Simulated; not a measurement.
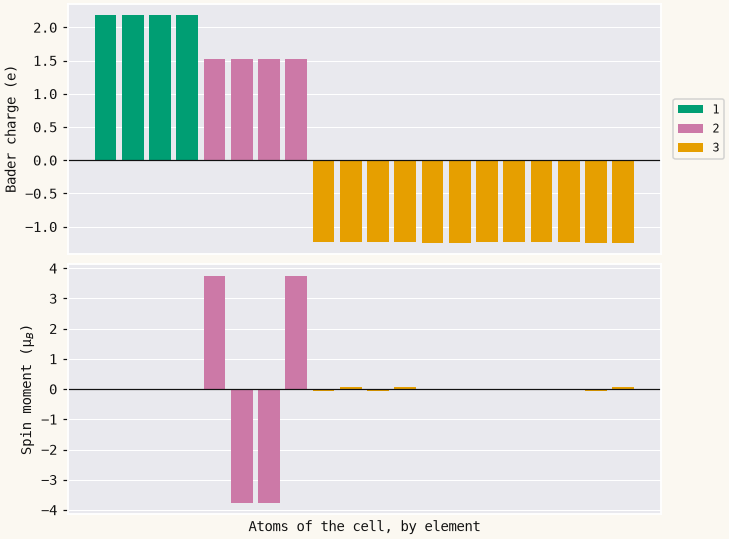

Bader charges of the atoms (positive: electrons lost), with their spin moments below.

Calculation on FeCO3, space group R-3c (No. 167), 20 atoms in the cell, a database entry, rescaled; a = 5.86 Å, b = 11.73 Å, c = 5.86 Å, α = 47.68°, β = 47.68°, γ = 47.68°.

Method: DFT with PBE, PAW plane waves, Ueff = 5.72 eV on Fe d, spin-polarised, 5×3×5 k mesh, 420 eV cutoff, cold smearing of 0.011 eV.

**Which number is which element?**

1 is C; 2 is Fe; 3 is O. The Bader charges are C +2.18 e, Fe +1.53 e and O −1.24 e.

The atoms aren't at rest in this cell (largest force 0.5 eV/Å), so the relaxed material can differ.

Timing: the run behind this (20 atoms in its input) took 2.6 min on 4 threads (processor not recorded). The program was a development build.
